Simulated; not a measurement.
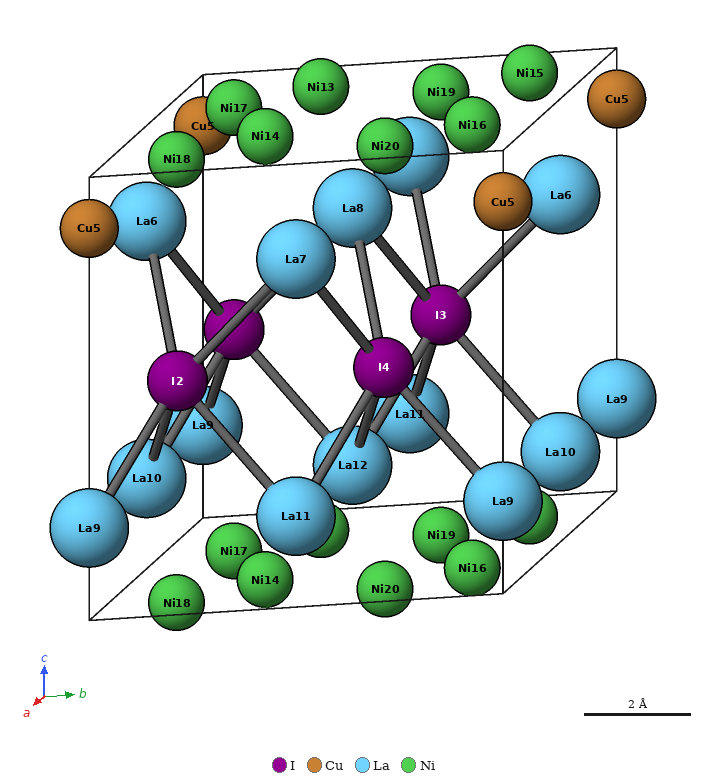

*The structure (ball-and-stick view of the cell of the calculation, seen slightly off an axis; atoms are numbered from 1 in the order of the input). An atom can appear more than once, as a periodic image.*

## Run report: La$_{7}$CuNi$_{8}$I$_{4}$ (charge −1), single-point calculation (part 1 of 2)

System: La$_{7}$CuNi$_{8}$I$_{4}$ (defect cell, 20 atoms in the cell, total charge −1).
Method: DFT, PBEsol, plane waves, PAW, no spin polarisation.

The structure derives from a Materials Project entry. Figures and captions count atoms from 1; the log counts them from 0 in places.

Log:
```
Engine: dft, aarch64-unknown-linux-gnu
Pseudopotentials: kind: paw
Pseudopotential: I, paw, valence charge 17, recommended cutoff 420 eV (normal), I.paw
Pseudopotential: Cu, paw, valence charge 19, recommended cutoff 420 eV (normal), Cu.paw
Pseudopotential: La, paw, valence charge 11, recommended cutoff 420 eV (normal), La.paw
Pseudopotential: Ni, paw, valence charge 18, recommended cutoff 420 eV (normal), Ni.paw
Functional definition: PBEsol
  exchange = pbesol_x
  correlation = pbesol_c
Crystal: 20 atoms, lattice volume = 497.525 Å³
Basis set: ecut = 420 eV, 9695 PW (Γ), exchange–correlation on 120×120×120 points (8 copies of the dense FFT grid, shifted against one another)
Bands: 186, of which v1, the nominal top of the filled ones, is band 155 counted from 1 (154 counted from 0)
Symmetry: 1 space group operations
Space group: P1 (ITA 1), of the structure as read, at distance tolerance 7.9e-5 Å
k-points: 14 of 27 (time reversal used)
Non-local potential: I, projectors of the file, l = 0: 2, l = 1: 2, l = 2: 2, l = 3: 2
Non-local potential: Cu, projectors of the file, l = 0: 3, l = 1: 2, l = 2: 3, l = 3: 1
Non-local potential: La, projectors of the file, l = 0: 3, l = 1: 2, l = 2: 2, l = 3: 3
Non-local potential: Ni, projectors of the file, l = 0: 3, l = 1: 2, l = 2: 3, l = 3: 1
PAW form: soft (Blöchl's): semilocal exchange-correlation on the pseudo side does not see the compensation charge
PAW frozen core: I, regenerated for the run's functional, and the local potential with it (the file was generated under x = pbe(κ = 0.804, μ = 0.2195149727645171), c = pbe(β = 0.06672455060314922))
PAW frozen core: Cu, regenerated for the run's functional, and the local potential with it (the file was generated under x = pbe(κ = 0.804, μ = 0.2195149727645171), c = pbe(β = 0.06672455060314922))
PAW frozen core: La, regenerated for the run's functional, and the local potential with it (the file was generated under x = pbe(κ = 0.804, μ = 0.2195149727645171), c = pbe(β = 0.06672455060314922))
PAW frozen core: Ni, regenerated for the run's functional, and the local potential with it (the file was generated under x = pbe(κ = 0.804, μ = 0.2195149727645171), c = pbe(β = 0.06672455060314922))
PAW one-centre angular grid: I, 590 points (default); XC on 64 Gauss nodes
PAW one-centre angular grid: Cu, 590 points (default); XC on 64 Gauss nodes
PAW one-centre angular grid: La, 590 points (default); XC on 64 Gauss nodes
PAW one-centre angular grid: Ni, 590 points (default); XC on 64 Gauss nodes
Initial density: superposition of atomic densities (neutral atoms scaled as one to the charged cell's electrons: chi_scale 0, normalization atom), corrected by the library's trained network
Initial wavefunctions: pseudopotential atomic-orbital guess
Functional: x = pbesol(κ = 0.804, μ = 0.12345679012345678), c = pbesol(β = 0.046)
SCF iter   1: F=—  HF=-125895.448798 eV  |F-HF|=—  |Δ(HF+E_count)|=         —  Δρ=1.90e-1  dr2=2.02e2  ethr=1.77e-3  ⟨swp⟩=11.0  Hψ=12712  notcnv=0
preconditioner: auto → LDOS  [insulator: Δε(μ)=0.059 eV  Ē_g=7.235 eV  σ=0.050 eV  W_gap=0.60  n_scr=144 (ndim 8)  ℏωp=22.5 eV  f_vac=0.030  D(μ)=15.31/eV (n_scr^D=108)  ε∞_Penn≈10.7  β→1.0]
SCF iter   2: F=—  HF=-125914.288772 eV  |F-HF|=—  |Δ(HF+E_count)|=    1.88e1  Δρ=2.42e-1  dr2=1.80e2  ethr=1.77e-3  ⟨swp⟩=5.0  Hψ=6362  notcnv=0  defer=333
SCF iter   3: F=—  HF=-125894.919771 eV  |F-HF|=—  |Δ(HF+E_count)|=    1.94e1  Δρ=1.47e-1  dr2=7.32e1  ethr=1.77e-3  ⟨swp⟩=4.4  Hψ=5666  notcnv=0  defer=329
SCF iter   4: F=—  HF=-125887.370880 eV  |F-HF|=—  |Δ(HF+E_count)|=    7.55e0  Δρ=2.12e-2  dr2=1.57e0  ethr=1.77e-3  ⟨swp⟩=4.2  Hψ=5750  notcnv=0  defer=342
SCF iter   5: F=—  HF=-125887.323208 eV  |F-HF|=—  |Δ(HF+E_count)|=   4.77e-2  Δρ=1.94e-2  dr2=1.38e0  ethr=5.07e-4  ⟨swp⟩=3.8  Hψ=5999  notcnv=0  defer=258
automatic band count: iteration 5 solves 180 bands in place of 186: the levels show a gap, and the empty bands left out lie too high to hold charge; the band table lists the bands solved (type scf.n_extra_bands for more)
SCF iter   6: F=—  HF=-125887.165521 eV  |F-HF|=—  |Δ(HF+E_count)|=   1.58e-1  Δρ=3.98e-3  dr2=8.30e-2  ethr=4.46e-4  ⟨swp⟩=2.6  Hψ=4984  notcnv=0  defer=249
SCF iter   7: F=—  HF=-125887.161713 eV  |F-HF|=—  |Δ(HF+E_count)|=   3.81e-3  Δρ=2.41e-3  dr2=2.18e-2  ethr=2.69e-5  ⟨swp⟩=6.0  Hψ=6759  notcnv=0  defer=291
automatic band count: iteration 7 solves 186 bands in place of 180: the levels no longer show a gap clear of their residuals, so the SCF keeps every band
SCF iter   8: F=—  HF=-125887.160680 eV  |F-HF|=—  |Δ(HF+E_count)|=   1.03e-3  Δρ=1.47e-3  dr2=8.35e-3  ethr=7.05e-6  ⟨swp⟩=2.0  Hψ=4986  notcnv=0  defer=294
SCF iter   9: F=—  HF=-125887.160270 eV  |F-HF|=—  |Δ(HF+E_count)|=   4.10e-4  Δρ=4.93e-4  dr2=1.04e-3  ethr=2.70e-6  ⟨swp⟩=2.0  Hψ=3027  notcnv=0  defer=294
SCF iter  10: F=—  HF=-125887.160259 eV  |F-HF|=—  |Δ(HF+E_count)|=   1.10e-5  Δρ=2.68e-4  dr2=3.08e-4  ethr=3.35e-7  ⟨swp⟩=2.0  Hψ=3997  notcnv=0  defer=294
SCF iter  11: F=—  HF=-125887.160259 eV  |F-HF|=—  |Δ(HF+E_count)|=   1.58e-7  Δρ=1.46e-4  dr2=9.61e-5  ethr=9.97e-8  ⟨swp⟩=2.0  Hψ=3595  notcnv=0  defer=294
SCF iter  12: F=—  HF=-125887.160501 eV  |F-HF|=—  |Δ(HF+E_count)|=   2.42e-4  Δρ=6.91e-5  dr2=2.52e-5  ethr=3.11e-8  ⟨swp⟩=2.0  Hψ=3403  notcnv=0  defer=294
SCF iter  13: F=—  HF=-125887.160501 eV  |F-HF|=—  |Δ(HF+E_count)|=   5.33e-7  Δρ=2.55e-5  dr2=2.92e-6  ethr=8.16e-9  ⟨swp⟩=2.0  Hψ=3696  notcnv=0  defer=294
SCF iter  14: F=—  HF=-125887.160501 eV  |F-HF|=—  |Δ(HF+E_count)|=   1.50e-7  Δρ=1.02e-5  dr2=6.19e-7  ethr=9.46e-10  ⟨swp⟩=2.0  Hψ=3621  notcnv=0  defer=294
SCF iter  15: F=—  HF=-125887.160501 eV  |F-HF|=—  |Δ(HF+E_count)|=   3.72e-8  Δρ=1.06e-5  dr2=4.10e-7  ethr=2.00e-10  ⟨swp⟩=2.0  Hψ=4493  notcnv=0  defer=294
SCF iter  16: F=—  HF=-125887.160501 eV  |F-HF|=—  |Δ(HF+E_count)|=   4.27e-8  Δρ=5.41e-6  dr2=1.34e-7  ethr=1.33e-10  ⟨swp⟩=2.0  Hψ=4440  notcnv=0  defer=294
SCF iter  17: F=-125887.160501 eV  HF=-125887.160501 eV  |F-HF|=5.66e-9  |Δ(HF+E_count)|=   5.63e-9  Δρ=1.16e-6  dr2=8.44e-9  ethr=3.24e-11  ⟨swp⟩=25.3  Hψ=21953  notcnv=0
SCF 1 converged in 17 iterations: F = -125887.160501 eV  dr2 = 8.44e-9
  greatest PAW one-centre occupation: 1.001 electrons in one spin orbital (limit 2), on the Ni atom at site 15 (counted from 0), in its partial waves of l = 1
```

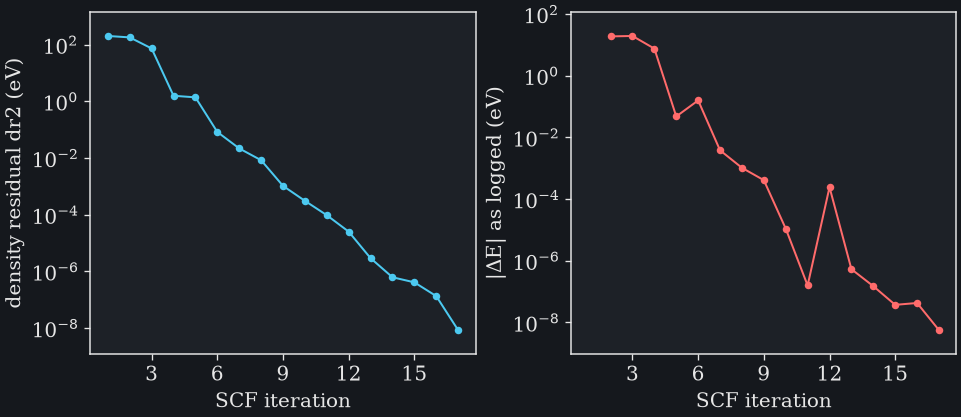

*Convergence of the self-consistent field: density residual dr2 and size of the energy change against the SCF iteration.*

The residual falls at every step.

```
SCF converged after 17 iterations
Free energy (F): -125887.160501 eV
Harris-Foulkes:  -125887.160501 eV  (|F-HF|=5.66e-9)
Internal energy: -125887.140307 eV  (E = F + TS)
E sigma→0 (E₀):  -125887.150404 eV
Entropy (-TS):   -0.020194 eV (-1.010 meV/atom)
Fermi energy:    12.036889 eV
--- Per-component energies (eV) ---
  E_band       = -5073.515687
  E_kinetic    = 4699.510555
  E_local      = -67989.803148  (includes V_loc(G=0)·N_el)
  E_nonlocal   = 5826.078030
  E_hartree    = 30866.752814
  E_xc         = -2251.685790
  E_vxc        = -2547.282362  (∫ρ·V_xc dr)
  E_paw        = -70653.040361  (= ΣΔE_a)
  E_vpaw       = -6795.534407  (= ΣTr[D̂ρ^β])
  E_aug_tail   = 0.004240  (compensation charges beyond the density's cutoff)
  E_ewald      = -26389.576293
  E_core_change = 4.619647  (= ΣΔE_core)
  E_smearing   = -0.020194  (= −TS)
  E_closure    = -0.000000  (closes the sum)
  E_deformation_potential = -18.792165  (in the stress; not in F)
  Σ components = -125887.160501   (vs F -125887.160501, Δ=0.00e0)
--- Forces (eV/Å), atoms counted from 1 ---
  atom   1  I      0.00015291    -0.01241642    -0.02090763
  atom   2  I     -0.01075187     0.00614313    -0.02100550
  atom   3  I     -0.00000824     0.00012468    -0.02841446
  atom   4  I      0.01072318     0.00618373    -0.02087988
  atom   5  Cu    -0.00027831    -0.00057795    -0.00942131
  atom   6  La     0.00257984     0.00141759    -0.10478611
  atom   7  La    -0.00012404    -0.00261616    -0.10507974
  atom   8  La    -0.00258172     0.00166487    -0.10476231
  atom   9  La    -0.00021896     0.00028444     0.09616701
  atom  10  La     0.02476046     0.01395355     0.11322199
  atom  11  La     0.00019320    -0.02871289     0.11267774
  atom  12  La    -0.02434195     0.01435322     0.11306280
  atom  13  Ni    -0.00654491    -0.00356192    -0.00308788
  atom  14  Ni    -0.00015081    -0.00030294     0.03121582
  atom  15  Ni     0.00680382    -0.00365931    -0.00252446
  atom  16  Ni     0.00017632     0.00819319    -0.00248570
  atom  17  Ni    -0.00041359    -0.06091075    -0.00821063
  atom  18  Ni    -0.05239439     0.03048880    -0.00802075
  atom  19  Ni     0.00001092    -0.00041069    -0.01852426
  atom  20  Ni     0.05240727     0.03036185    -0.00807668
  max |Σ_I F_I| component: 1.58e-4 eV/Å
--- Band table (eV; the first three rows and the last of 14) ---
  k-point 0: bands = ["-100.1999", "-90.7704", "-90.7093", "-90.6851", "-90.6824", "-90.6824", "-90.6530", "-90.6530", "-90.6473", "-57.7283", "-57.7282", "-57.7266", "-51.3813", "-51.3544", "-51.3543", "-51.3460", "-51.3458", "-51.3154", "-51.2967", "-51.2966", "-51.2545", "-51.2476", "-51.2473", "-51.2472", "-51.1937", "-51.1937", "-51.1914", "-51.1819", "-51.1754", "-51.1747", "-51.1746", "-51.1627", "-51.1625", "-51.1472", "-51.1348", "-51.1347", "-34.7652", "-34.7610", "-34.7610", "-34.7321",
      "-34.7321", "-34.4642", "-34.4640", "-34.4636", "-34.4633", "-34.4631", "-34.4627", "-34.4443", "-34.4439", "-34.4435", "-34.4229", "-34.4226", "-34.4216", "-34.4197", "-34.4192", "-34.4188", "-20.8118", "-20.7706", "-20.7705", "-20.7334", "-20.6470", "-20.6135", "-20.6134", "-5.0963", "-4.9591", "-4.8850", "-4.8850", "-4.8191", "-4.8190", "-4.7485", "-4.7015", "-4.7014", "-4.6827", "-4.4485", "-4.3470", "-4.3450", "-4.3450", "-4.3189", "-4.3189", "-4.2812",
      "-4.2770", "-4.2769", "-4.1577", "-4.1577", "-2.4377", "-2.1280", "-1.9556", "-1.9553", "6.1122", "6.1124", "6.2480", "6.4327", "6.7088", "7.1126", "7.3232", "7.3236", "7.8687", "7.8687", "8.2413", "8.2529", "8.2634", "8.2635", "8.3185", "8.3185", "8.5577", "8.7003", "8.8530", "8.8530", "8.9190", "9.1406", "9.1407", "9.1777", "9.1777", "9.2839", "9.3819", "9.4999", "9.5000", "9.5258", "9.5269", "9.5270",
      "9.6245", "9.6246", "9.7524", "9.7524", "9.8153", "9.8811", "9.8811", "9.9228", "9.9229", "10.1332", "10.1332", "10.1657", "10.2147", "10.3341", "10.3344", "10.4534", "10.4535", "10.5290", "10.5292", "10.5403", "10.8076", "10.8976", "10.8976", "11.0468", "11.0937", "11.0943", "11.0945", "11.2647", "11.3494", "11.3496", "11.6511", "11.7707", "11.7709", "11.7932", "11.9508", "11.9516", "12.4281", "12.4626", "12.4627", "12.4888",
      "12.6096", "12.6102", "12.8995", "13.3168", "13.3168", "13.4413", "13.4414", "13.4504", "13.5822", "13.6346", "13.7301", "13.7516", "13.7517", "13.7590", "13.8098", "13.8101", "13.8354", "13.8355", "13.8391", "13.8757", "13.8783", "13.8785", "13.8898", "13.8984", "13.8986", "13.9324"]
```

The run behind this (20 atoms in its input) took 62 s of wall time on 8 threads of Arm Neoverse V1, with a peak memory of 3.9 GiB. The command was `dft run input.yaml --threads 8 --pin off --max-ram 14336MiB --backend cpu --events-out ev --progress --plain --runs-dir out`. The host was shared, so the time is rough. The program was a development build.
